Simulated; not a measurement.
# The interstitial B_i (void) in MgO (Fm-3m) at charge 0

One charge state (0) of a interstitial in MgO (Fm-3m), run in a cell of 54 host atoms with 1 B put in.

Main program and level: unnamed code; plane-wave PAW DFT, r2SCAN; relaxation and single points of a defect supercell.

## Step 1: The structure

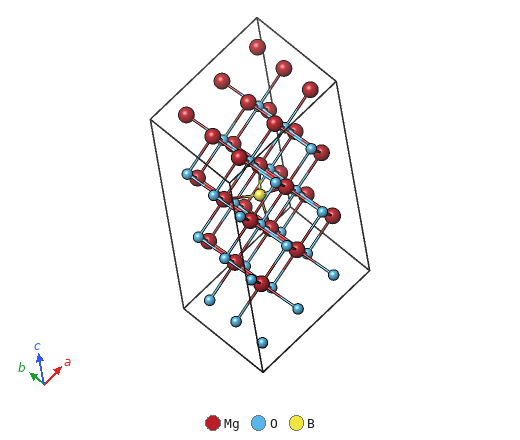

The cell as given, slightly off an axis (magnesium red, oxygen blue, boron yellow). Bonds to atoms that aren't drawn are left out.

The cell holds 55 atoms: 27 Mg, 27 O and 1 B. Its edges and angles: a = 8.925 Å, b = 8.925 Å, c = 8.925 Å, α = 60.0°, β = 60.0°, γ = 60.0°. It derives from MgO (space group Fm-3m). Nearest the centre at fractional (0.250, 0.250, 0.917): B55 at 0.00 Å, Mg25 at 1.82 Å, O2 at 1.82 Å, Mg19 at 1.82 Å, O24 at 1.82 Å, O12 at 1.82 Å, Mg7 at 1.82 Å, Mg29 at 1.82 Å.

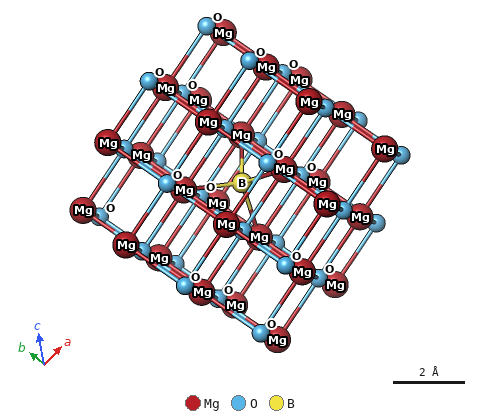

The atoms within 5 Å of the centre.

Known beforehand: the electronic dielectric constant, 3.24, and the static one, 10.37, from a response run on this crystal (DFPT, PBEsol) at that run's own cell.

The cell's shortest repeat is 8.9 Å.

Spin is on, and the cell's moment is fixed at 1 μB.

## Step 2: Geometry, r2SCAN

Each atom starts 0.05 Å or so off its site in a random direction: a symmetric start keeps its symmetry, and would miss off-centre moves and Jahn–Teller distortions. Forces are taken at one point at (¼, ¼, ¼). The electron count is odd, so at least one spin is unpaired; this run locks the moment at 1 μB.

Contents of q0_M1.relax/input.yaml:

```yaml
crystal:
  lattice:
    - [0.0, 6.31124291, 6.31124291]
    - [6.31124291, 0.0, 6.31124291]
    - [6.31124291, 6.31124291, 0.0]
  atoms:
    - { symbol: Mg, position: [0.0, 0.0, 0.0] }
    - { symbol: O, position: [0.16666667, 0.16666667, 0.16666667] }
    - { symbol: Mg, position: [0.0, 0.0, 0.33333333] }
    - { symbol: O, position: [0.16666667, 0.16666667, 0.5] }
    - { symbol: Mg, position: [0.0, 0.0, 0.66666667] }
    - { symbol: O, position: [0.16666667, 0.16666667, 0.83333333] }
    - { symbol: Mg, position: [0.0, 0.33333333, 0.0] }
    - { symbol: O, position: [0.16666667, 0.5, 0.16666667] }
    - { symbol: Mg, position: [0.0, 0.33333333, 0.33333333] }
    - { symbol: O, position: [0.16666667, 0.5, 0.5] }
    - { symbol: Mg, position: [0.0, 0.33333333, 0.66666667] }
    - { symbol: O, position: [0.16666667, 0.5, 0.83333333] }
    - { symbol: Mg, position: [0.0, 0.66666667, 0.0] }
    - { symbol: O, position: [0.16666667, 0.83333333, 0.16666667] }
    - { symbol: Mg, position: [0.0, 0.66666667, 0.33333333] }
    - { symbol: O, position: [0.16666667, 0.83333333, 0.5] }
    - { symbol: Mg, position: [0.0, 0.66666667, 0.66666667] }
    - { symbol: O, position: [0.16666667, 0.83333333, 0.83333333] }
    - { symbol: Mg, position: [0.33333333, 0.0, 0.0] }
    - { symbol: O, position: [0.5, 0.16666667, 0.16666667] }
    - { symbol: Mg, position: [0.33333333, 0.0, 0.33333333] }
    - { symbol: O, position: [0.5, 0.16666667, 0.5] }
    - { symbol: Mg, position: [0.33333333, 0.0, 0.66666667] }
    - { symbol: O, position: [0.5, 0.16666667, 0.83333333] }
    - { symbol: Mg, position: [0.33333333, 0.33333333, 0.0] }
    - { symbol: O, position: [0.5, 0.5, 0.16666667] }
    - { symbol: Mg, position: [0.33333333, 0.33333333, 0.33333333] }
    - { symbol: O, position: [0.5, 0.5, 0.5] }
    - { symbol: Mg, position: [0.33333333, 0.33333333, 0.66666667] }
    - { symbol: O, position: [0.5, 0.5, 0.83333333] }
    - { symbol: Mg, position: [0.33333333, 0.66666667, 0.0] }
    - { symbol: O, position: [0.5, 0.83333333, 0.16666667] }
    - { symbol: Mg, position: [0.33333333, 0.66666667, 0.33333333] }
    - { symbol: O, position: [0.5, 0.83333333, 0.5] }
    - { symbol: Mg, position: [0.33333333, 0.66666667, 0.66666667] }
    - { symbol: O, position: [0.5, 0.83333333, 0.83333333] }
    - { symbol: Mg, position: [0.66666667, 0.0, 0.0] }
    - { symbol: O, position: [0.83333333, 0.16666667, 0.16666667] }
    - { symbol: Mg, position: [0.66666667, 0.0, 0.33333333] }
    - { symbol: O, position: [0.83333333, 0.16666667, 0.5] }
    - { symbol: Mg, position: [0.66666667, 0.0, 0.66666667] }
    - { symbol: O, position: [0.83333333, 0.16666667, 0.83333333] }
    - { symbol: Mg, position: [0.66666667, 0.33333333, 0.0] }
    - { symbol: O, position: [0.83333333, 0.5, 0.16666667] }
    - { symbol: Mg, position: [0.66666667, 0.33333333, 0.33333333] }
    - { symbol: O, position: [0.83333333, 0.5, 0.5] }
    - { symbol: Mg, position: [0.66666667, 0.33333333, 0.66666667] }
    - { symbol: O, position: [0.83333333, 0.5, 0.83333333] }
    - { symbol: Mg, position: [0.66666667, 0.66666667, 0.0] }
    - { symbol: O, position: [0.83333333, 0.83333333, 0.16666667] }
    - { symbol: Mg, position: [0.66666667, 0.66666667, 0.33333333] }
    - { symbol: O, position: [0.83333333, 0.83333333, 0.5] }
    - { symbol: Mg, position: [0.66666667, 0.66666667, 0.66666667] }
    - { symbol: O, position: [0.83333333, 0.83333333, 0.83333333] }
    - { symbol: B, position: [0.25, 0.25, 0.916667] }
  host:
    repeats: [3, 3, 3]
    atoms:
      - { symbol: Mg, position: [0.0, 0.0, 0.0] }
      - { symbol: O, position: [0.5, 0.5, 0.5] }
basis:
  ecutwfc: 500
  xc_grid: 2
hamiltonian:
  xc: r2scan
  pseudopotentials: { kind: paw, paw: { folder: soft_1 } }
kpoints:
  mp_grid: { grid: [1, 1, 1], shift: [0.25, 0.25, 0.25] }
magnetization:
  spin_polarized: true
  initial_magnetization: 1
  spin_locking: { lock_magnetization: hard }
scf:
  occupations: { method: fixed }
  max_iter: 80
output:
  forces: true
  charged_corrections:
    epsilon: 3.24
    static_epsilon: 10.37
    defect_position: [0.25, 0.25, 0.916667]
relax:
  f_tol: 0.02
  max_steps: 80
  random_displacement: { amplitude: 0.05, seed: 2706 }
checkpoint:
  write: "../q0_M1.relax.run"
  compress: false
  write_wavefunctions: true
  write_every: 100000
```

Launch:

```
$ dft run input.yaml --threads 4 --pin off --max-ram 7536MiB --backend cpu --events-out ev --progress --plain --runs-dir out
```

Numbers of over 12 decimals in the logs are rounded to 6 here.

Log:

```text
[... repeated set-up lines and file paths are left out, and long positions are rounded to six places ...]
Warning: This run holds its total moment fixed (magnetization.spin_locking.lock_magnetization: hard) and mixes its density by anderson or broyden (scf.mixing.algorithm, typed or taken by auto). [...]
Engine: dft, aarch64-unknown-linux-gnu
Pseudopotentials: kind: paw
Pseudopotential: Mg, paw, valence charge 10, recommended cutoff 500 eV (meta_gga), soft_1/Mg.paw
Pseudopotential: O, paw, valence charge 6, recommended cutoff 500 eV (meta_gga), soft_1/O.paw
Pseudopotential: B, paw, valence charge 3, recommended cutoff 500 eV (meta_gga), soft_1/B.paw
Functional definition: r2SCAN
  parameter k0 = 0.174
  parameter k1 = 0.065
  parameter a1 = 4.9479
  exchange = r2scan_x(k0 = k0, k1 = k1, a1 = a1)
  correlation = r2scan_c
Crystal: 55 atoms, lattice volume = 502.776 Å³
Basis set: ecut = 500 eV, 12675 PW (Γ), exchange–correlation on 144×144×144 points (8 copies of the dense FFT grid, shifted against one another)
Bands: 273, of which v1, the nominal top of the filled ones, is band 218 counted from 1 (217 counted from 0)
Symmetry: 1 space group operations
k-points: 1
Non-local potential: Mg, projectors of the file, l = 0: 3, l = 1: 2, l = 2: 1
Non-local potential: O, projectors of the file, l = 0: 2, l = 1: 2, l = 2: 1
Non-local potential: B, projectors of the file, l = 0: 2, l = 1: 2, l = 2: 1
PAW form: soft (Blöchl's): semilocal exchange-correlation on the pseudo side does not see the compensation charge
PAW frozen core: Mg, regenerated for the run's functional (the file was generated under x = pbe(κ = 0.804, μ = 0.219515), c = pbe(β = 0.066725))
PAW frozen core: O, regenerated for the run's functional (the file was generated under x = pbe(κ = 0.804, μ = 0.219515), c = pbe(β = 0.066725))
PAW frozen core: B, regenerated for the run's functional (the file was generated under x = pbe(κ = 0.804, μ = 0.219515), c = pbe(β = 0.066725))
PAW one-centre angular grid: Mg, 302 points (default); XC on 224 Gauss nodes
PAW one-centre angular grid: O, 302 points (default); XC on 160 Gauss nodes
PAW one-centre angular grid: B, 302 points (default); XC on 223 of its mesh's 2233 points in the sphere
Initial density: superposition of atomic densities (chi_scale 0.1, normalization cell, long waves kept (reshape's long-wave potential 0.04 eV rms))
Starting moments: Σ|m| = 1 μB on 55 of 55 sites
Initial wavefunctions: pseudopotential atomic-orbital guess
Functional: x = r2scan, c = r2scan; τ floored in thin density (d = 2e-4 eV/Å³)
SCF iter   1: F=—  HF=-67582.224761 eV  |F-HF|=—  |Δ(HF+E_count)|=         —  Δρ=4.26e-2 (↑4.23e-2 ↓4.26e-2)  dr2=2.33e1  dr2_τ=5.56e-1  dr2_m=2.67e-1  M=1.000 μB ∫|m|=1.071 μB  β_m=1.20  ethr=3.10e-3  ⟨swp⟩=4.0  Hψ=1572  notcnv=0  defer=106
preconditioner: auto → Resta (q_TF=auto, 2.663 Å⁻¹)  ε∞=3.1  [insulator: Δε(μ)=0.147 eV  Ē_g=16.953 eV  n_scr=168 (ndim 8)  ℏωp=24.5 eV  f_vac=0.000  ε∞_Penn≈3.1]
spin=Collinear: Resta preconditioning applied to the charge; magnetization (m = ρ↑ − ρ↓) channel mixes plain (no charge-response kernel on spin).
SCF iter   2: F=—  HF=-67587.244714 eV  |F-HF|=—  |Δ(HF+E_count)|=    5.02e0  Δρ=2.92e-2 (↑2.92e-2 ↓2.80e-2)  dr2=1.06e1  dr2_τ=9.04e-2  dr2_m=2.88e-2  M=1.000 μB ∫|m|=1.303 μB  β_m=1.20  ethr=3.10e-3  ⟨swp⟩=3.5  Hψ=1108  notcnv=0  defer=105  κ⁻¹=1.0e0(r=1)
SCF iter   3: F=—  HF=-67590.376532 eV  |F-HF|=—  |Δ(HF+E_count)|=    3.13e0  Δρ=1.26e-2 (↑1.16e-2 ↓1.26e-2)  dr2=1.90e0  dr2_τ=3.13e-2  dr2_m=2.44e-2  M=1.000 μB ∫|m|=1.594 μB  β_m=1.20  ethr=2.45e-3  ⟨swp⟩=3.5  Hψ=922  notcnv=0  defer=106  κ⁻¹=1.2e-1(r=2)
SCF iter   4: F=—  HF=-67591.801442 eV  |F-HF|=—  |Δ(HF+E_count)|=    1.42e0  Δρ=4.81e-3 (↑4.73e-3 ↓4.81e-3)  dr2=2.82e-1  dr2_τ=5.26e-3  dr2_m=4.32e-3  M=1.000 μB ∫|m|=1.651 μB  β_m=1.20  ethr=4.36e-4  ⟨swp⟩=4.0  Hψ=1082  notcnv=0  defer=107  κ⁻¹=2.3e-2(r=3)
SCF iter   5: F=—  HF=-67592.000482 eV  |F-HF|=—  |Δ(HF+E_count)|=   1.99e-1  Δρ=2.55e-3 (↑2.55e-3 ↓2.45e-3)  dr2=5.89e-2  dr2_τ=1.16e-3  dr2_m=1.11e-3  M=1.000 μB ∫|m|=1.623 μB  β_m=1.20  ethr=6.49e-5  ⟨swp⟩=3.0  Hψ=670  notcnv=0  defer=107  κ⁻¹=4.4e-3(r=4)
SCF iter   6: F=—  HF=-67592.034895 eV  |F-HF|=—  |Δ(HF+E_count)|=   3.44e-2  Δρ=1.16e-3 (↑1.06e-3 ↓1.16e-3)  dr2=1.12e-2  dr2_τ=1.95e-4  dr2_m=1.59e-4  M=1.000 μB ∫|m|=1.629 μB  β_m=1.20  ethr=1.35e-5  ⟨swp⟩=3.0  Hψ=884  notcnv=0  defer=107  κ⁻¹=9.5e-4(r=5)
SCF iter   7: F=—  HF=-67592.042469 eV  |F-HF|=—  |Δ(HF+E_count)|=   7.57e-3  Δρ=4.88e-4 (↑4.88e-4 ↓4.33e-4)  dr2=2.05e-3  dr2_τ=3.96e-5  dr2_m=6.39e-5  M=1.000 μB ∫|m|=1.637 μB  β_m=1.20  ethr=2.58e-6  ⟨swp⟩=2.0  Hψ=667  notcnv=0  defer=107  κ⁻¹=2.1e-4(r=6)
SCF iter   8: F=—  HF=-67592.046033 eV  |F-HF|=—  |Δ(HF+E_count)|=   3.56e-3  Δρ=2.58e-4 (↑2.58e-4 ↓2.40e-4)  dr2=6.01e-4  dr2_τ=1.26e-5  dr2_m=1.92e-5  M=1.000 μB ∫|m|=1.635 μB  β_m=1.20  ethr=4.71e-7  ⟨swp⟩=2.0  Hψ=769  notcnv=0  defer=107  κ⁻¹=2.6e-5(r=7)
SCF iter   9: F=—  HF=-67592.046825 eV  |F-HF|=—  |Δ(HF+E_count)|=   7.91e-4  Δρ=1.61e-4 (↑1.61e-4 ↓1.33e-4)  dr2=2.22e-4  dr2_τ=2.99e-6  dr2_m=7.12e-6  M=1.000 μB ∫|m|=1.631 μB  β_m=1.20  ethr=1.38e-7  ⟨swp⟩=2.5  Hψ=784  notcnv=0  defer=107  κ⁻¹=7.4e-6(r=8)
SCF iter  10: F=—  HF=-67592.047008 eV  |F-HF|=—  |Δ(HF+E_count)|=   1.84e-4  Δρ=1.03e-4 (↑1.03e-4 ↓9.67e-5)  dr2=1.06e-4  dr2_τ=9.62e-7  dr2_m=3.66e-6  M=1.000 μB ∫|m|=1.629 μB  β_m=1.20  ethr=5.11e-8  ⟨swp⟩=2.5  Hψ=749  notcnv=0  defer=107  κ⁻¹=4.1e-6(r=8)
SCF iter  11: F=—  HF=-67592.047088 eV  |F-HF|=—  |Δ(HF+E_count)|=   7.97e-5  Δρ=5.44e-5 (↑5.44e-5 ↓4.84e-5)  dr2=2.67e-5  dr2_τ=2.84e-7  dr2_m=1.82e-6  M=1.000 μB ∫|m|=1.628 μB  β_m=1.20  ethr=2.44e-8  ⟨swp⟩=3.0  Hψ=994  notcnv=0  defer=107  κ⁻¹=5.3e-6(r=8)
SCF iter  12: F=—  HF=-67592.047102 eV  |F-HF|=—  |Δ(HF+E_count)|=   1.34e-5  Δρ=4.09e-5 (↑4.09e-5 ↓3.33e-5)  dr2=1.50e-5  dr2_τ=1.38e-7  dr2_m=5.57e-7  M=1.000 μB ∫|m|=1.628 μB  β_m=1.20  ethr=2.30e-9  ⟨swp⟩=5.0  Hψ=1646  notcnv=0  κ⁻¹=2.2e-5(r=8)
SCF iter  13: F=-67592.047112 eV  HF=-67592.047110 eV  |F-HF|=2.14e-6  |Δ(HF+E_count)|=   8.04e-6  Δρ=1.98e-5 (↑1.98e-5 ↓1.88e-5)  dr2=3.85e-6  dr2_τ=5.28e-8  dr2_m=5.04e-8  M=1.000 μB ∫|m|=1.628 μB  ethr=2.30e-9  ⟨swp⟩=5.0  Hψ=1618  notcnv=0
SCF 1 converged in 13 iterations: F = -67592.047112 eV  dr2 = 3.85e-6
  greatest PAW one-centre occupation: 1.000 electrons in one spin orbital (limit 2), on the Mg atom at site 6 (counted from 0), in its partial waves of l = 0
[...]
relax step  20: F+E_penalty+E_count = -67601.95079243 eV  Δ(F+E_penalty+E_count) = -1.443e-3 eV  max|allowed force component| = 3.878e-2 eV/Å  Δτ_max = 0.0112 Å  (11 SCF iters, dr2 threshold 1.62e-6 eV, accepted)
relax step  21: F+E_penalty+E_count = -67601.95144406 eV  Δ(F+E_penalty+E_count) = -6.516e-4 eV  max|allowed force component| = 2.071e-2 eV/Å  Δτ_max = 0.0043 Å  (10 SCF iters, accepted)
SCF iter   1: F=—  HF=-67601.950931 eV  |F-HF|=—  |Δ(HF+E_count)|=         —  Δρ=5.28e-5 (↑5.28e-5 ↓4.73e-5)  dr2=2.52e-5  dr2_τ=3.45e-5  dr2_m=1.09e-6  M=1.000 μB ∫|m|=1.131 μB  β_m=1.20  ethr=4.77e-8  ⟨swp⟩=4.0  Hψ=1127  notcnv=0  defer=107
SCF iter   2: F=—  HF=-67601.951505 eV  |F-HF|=—  |Δ(HF+E_count)|=   5.74e-4  Δρ=4.51e-5 (↑4.51e-5 ↓3.41e-5)  dr2=1.80e-5  dr2_τ=2.47e-7  dr2_m=5.17e-7  M=1.000 μB ∫|m|=1.131 μB  β_m=1.20  ethr=5.80e-9  ⟨swp⟩=2.0  Hψ=1016  notcnv=0  defer=98  κ⁻¹=1.0e0(r=1)
SCF iter   3: F=—  HF=-67601.951509 eV  |F-HF|=—  |Δ(HF+E_count)|=   4.22e-6  Δρ=3.75e-5 (↑3.75e-5 ↓2.57e-5)  dr2=1.36e-5  dr2_τ=9.72e-8  dr2_m=2.91e-7  M=1.000 μB ∫|m|=1.131 μB  β_m=1.20  ethr=4.15e-9  ⟨swp⟩=2.0  Hψ=881  notcnv=0  defer=98  κ⁻¹=5.6e-2(r=2)
SCF iter   4: F=—  HF=-67601.951510 eV  |F-HF|=—  |Δ(HF+E_count)|=   1.12e-6  Δρ=2.97e-5 (↑2.97e-5 ↓2.18e-5)  dr2=1.02e-5  dr2_τ=3.07e-8  dr2_m=8.55e-8  M=1.000 μB ∫|m|=1.131 μB  β_m=1.20  ethr=3.12e-9  ⟨swp⟩=2.5  Hψ=882  notcnv=0  defer=98  κ⁻¹=3.9e-3(r=3)
SCF iter   5: F=—  HF=-67601.951508 eV  |F-HF|=—  |Δ(HF+E_count)|=   2.61e-6  Δρ=8.54e-6 (↑8.54e-6 ↓6.25e-6)  dr2=1.85e-7  dr2_τ=7.30e-9  dr2_m=1.72e-7  M=1.000 μB ∫|m|=1.131 μB  β_m=1.20  ethr=2.34e-9  ⟨swp⟩=2.5  Hψ=857  notcnv=0  defer=98  κ⁻¹=6.1e-4(r=4)
SCF iter   6: F=—  HF=-67601.951509 eV  |F-HF|=—  |Δ(HF+E_count)|=   1.36e-6  Δρ=9.94e-6 (↑9.94e-6 ↓3.11e-6)  dr2=2.65e-7  dr2_τ=3.38e-9  dr2_m=1.17e-7  M=1.000 μB ∫|m|=1.131 μB  β_m=1.20  ethr=2.30e-11  ⟨swp⟩=4.5  Hψ=1644  notcnv=0  κ⁻¹=6.0e-4(r=5)
SCF iter   7: F=—  HF=-67601.951510 eV  |F-HF|=—  |Δ(HF+E_count)|=   8.07e-7  Δρ=6.89e-6 (↑6.89e-6 ↓2.15e-6)  dr2=1.48e-7  dr2_τ=1.51e-9  dr2_m=5.07e-8  M=1.000 μB ∫|m|=1.131 μB  β_m=1.20  ethr=4.25e-11  ⟨swp⟩=3.0  Hψ=1020  notcnv=0  defer=98  κ⁻¹=1.9e-4(r=6)
SCF iter   8: F=—  HF=-67601.951510 eV  |F-HF|=—  |Δ(HF+E_count)|=   5.01e-7  Δρ=2.58e-6 (↑2.58e-6 ↓1.19e-6)  dr2=2.69e-8  dr2_τ=3.17e-10  dr2_m=6.53e-9  M=1.000 μB ∫|m|=1.131 μB  β_m=1.20  ethr=2.30e-11  ⟨swp⟩=4.5  Hψ=1644  notcnv=0  κ⁻¹=7.5e-5(r=7)
SCF iter   9: F=-67601.951510 eV  HF=-67601.951510 eV  |F-HF|=2.65e-9  |Δ(HF+E_count)|=   7.20e-8  Δρ=8.60e-7 (↑8.60e-7 ↓7.15e-7)  dr2=5.50e-9  dr2_τ=9.11e-11  dr2_m=1.46e-10  M=1.000 μB ∫|m|=1.131 μB  ethr=6.18e-12  ⟨swp⟩=4.0  Hψ=1615  notcnv=0
SCF 22 converged in 9 iterations: F = -67601.951510 eV  dr2 = 5.50e-9
relax step  22: F+E_penalty+E_count = -67601.95151035 eV  Δ(F+E_penalty+E_count) = -6.629e-5 eV  max|allowed force component| = 1.433e-2 eV/Å  Δτ_max = 0.0017 Å  (9 SCF iters, accepted)
NSCF: frozen V_eff on 1 k-points
the band table was solved once a step of the walk had ended and its energy, with any forces and stress, was formed, with the checks that follow a solve (2260 applications of the Hamiltonian). They found nothing against the state; [...]
iter 1 solved again at ethr=1.26e-12 eV; its pass at ethr=3.10e-3 eV (dr2=5.50e-9 eV) is discarded
SCF iter   1: F=—  HF=-67601.951510 eV  |F-HF|=—  |Δ(HF+E_count)|=         —  Δρ=8.59e-7 (↑8.59e-7 ↓7.15e-7)  dr2=5.50e-9  dr2_τ=9.10e-11  dr2_m=1.45e-10  M=1.000 μB ∫|m|=1.131 μB  β_m=1.20  ethr=1.26e-12  ⟨swp⟩=2.0  Hψ=1686  notcnv=0
SCF iter   2: F=-67601.951510 eV  HF=-67601.951510 eV  |F-HF|=1.44e-9  |Δ(HF+E_count)|=   2.04e-9  Δρ=6.92e-7 (↑6.92e-7 ↓5.76e-7)  dr2=3.85e-9  dr2_τ=5.25e-11  dr2_m=9.74e-11  M=1.000 μB ∫|m|=1.131 μB  ethr=1.26e-12  ⟨swp⟩=2.5  Hψ=990  notcnv=0
SCF 23 converged in 2 iterations: F = -67601.951510 eV  dr2 = 3.85e-9
NSCF: frozen V_eff on 1 k-points
the band table was solved once a step of the walk had ended and its energy, with any forces and stress, was formed, with the checks that follow a solve (1592 applications of the Hamiltonian). They found nothing against the state; [...]
SCF converged after 2 iterations
Stability not checked: this state was not tested for a lower state beside it, because the mixer in use, unlike msr1, does not test its closes by its own steps (another_mixer; see scf.mixing.algorithm and scf.lower_state_search)
Magnetization: 1.0000 μB (218.0000 up, 217.0000 down)
Absolute magnetization: 1.1250 μB (∫|ρ↑−ρ↓|, with the PAW one-centre terms)
Spin contamination: 0.0080 ħ² per cell (⟨S²⟩ above its minimum at these occupations)
Per-site moments (μB) at R_I (Å): [(-0.000128928, 0.853854), (0.096885, 0.524177), (0.000152744, 0.794432), [... 52 left out ...]
Free energy (F): -67601.951510 eV
Harris-Foulkes:  -67601.951510 eV  (|F-HF|=1.44e-9)
Internal energy: -67601.951510 eV  (E = F + TS)
E sigma→0 (E₀):  -67601.951510 eV
Fermi energy:    11.675215 (↑ 11.675215, ↓ 8.704743) eV
--- Per-component energies (eV) ---
  E_band       = -8358.274667
  E_kinetic    = 6676.696267
  E_local      = -45854.967744  (includes V_loc(G=0)·N_el)
  E_nonlocal   = 6673.754738
  E_hartree    = 15284.888718
  E_xc         = -2702.536641
  E_vxc        = -3887.852740  (∫ρ·V_xc dr)
  E_paw        = -12747.890287  (= ΣΔE_a)
  E_vpaw       = -2782.568772  (= ΣTr[D̂ρ^β])
  E_aug_tail   = 0.007288  (compensation charges beyond the density's cutoff)
  E_vtau       = 246.878869  (kinetic-family band-sum trace: ∫τ·v_τ [+ j·A + Jᵃ·Aᵃ] dr)
  E_ewald      = -34930.315379
  E_core_change = -1.588470  (= ΣΔE_core)
  E_smearing   = -0.000000  (= −TS)
  E_closure    = 0.000000  (closes the sum)
  Σ components = -67601.951510   (vs F -67601.951510, Δ=0.00e0)
--- Forces (eV/Å), atoms counted from 1 ---
  atom   1  Mg     0.00147945     0.00384750     0.00023042
  atom   2  O      0.00074693    -0.00786479    -0.00149354
  [... 3 atoms left out ...]
  atom   6  O     -0.00175479    -0.00010980    -0.00067572
  atom   7  Mg    -0.00049687     0.00070643     0.00089632
  atom   8  O     -0.00102124     0.00016782     0.00094559
  [... 3 atoms left out ...]
  atom  12  O     -0.00070012     0.00162718    -0.00086397
  [... 6 atoms left out ...]
  atom  19  Mg     0.00407288    -0.00031284     0.00628752
  [... 4 atoms left out ...]
  atom  24  O      0.00032544    -0.00040677    -0.00122774
  atom  25  Mg    -0.00036819    -0.00187379    -0.00119767
  [... 3 atoms left out ...]
  atom  29  Mg    -0.00121159    -0.00157601    -0.00017863
  [... 25 atoms left out ...]
  atom  55  B     -0.00612071     0.00138181    -0.00164205
  max |Σ_I F_I| component: 2.92e-2 eV/Å
--- Band table (eV) ---
  k-point 0 ↑: bands = ["-67.2102", "-67.2089", "-67.2051", "-67.1815", [... 265 left out ...] "21.5615", "21.6426", "21.6864", "21.6999"]
  k-point 0 ↓: bands = ["-67.2104", "-67.2091", "-67.2051", "-67.1815", [... 265 left out ...] "21.5886", "21.6534", "21.7151", "21.7204"]
--- Relaxed structure (22 steps of the walk, 21 accepted, 0 SCFs on fresh bases) ---
  F+E_penalty+E_count = -67601.95151035 eV   max|allowed force component| = 1.433e-2 eV/Å
  atoms:
    - { symbol: Mg, position: [0.001106, 0.002096, -0.005759] }
    - { symbol: O, position: [0.218945, 0.031063, 0.212167] }
    [... 3 atoms left out ...]
    - { symbol: O, position: [0.168305, 0.169037, 0.824352] }
    - { symbol: Mg, position: [-0.013916, 0.354257, -0.020587] }
    - { symbol: O, position: [0.167958, 0.513469, 0.161215] }
    [... 3 atoms left out ...]
    - { symbol: O, position: [0.167699, 0.508410, 0.824474] }
    [... 6 atoms left out ...]
    - { symbol: Mg, position: [0.345632, -0.010433, -0.019798] }
    [... 4 atoms left out ...]
    - { symbol: O, position: [0.498132, 0.170477, 0.830733] }
    - { symbol: Mg, position: [0.340629, 0.356543, -0.013230] }
    [... 3 atoms left out ...]
    - { symbol: Mg, position: [0.333244, 0.338424, 0.662535] }
    [... 25 atoms left out ...]
    - { symbol: B, position: [0.152641, 0.204498, 1.145845] }
```

Run time: 11 min. Hardware: 4 threads of Arm Neoverse V1, shared host; peak memory 2.5 GiB; 43 min of CPU time.

[end of part 1 of 2]

[Logs are printed without paths, hosts, clocks, repeated set-up lines and the standing remarks that a program may print on its own settings, such as how far it seeks lower states.]

[Hosts, paths, dates, database ids (printed as entryN), source tags and the programs' standing remarks are cut or masked in the printed files.]

[A defect's name tells the site on which it was built; relaxed atoms can leave that site.]

[For some hosts the program warned that the k-mesh of the response run may be too coarse for force constants and the static dielectric constant; such warnings are not shown here.]
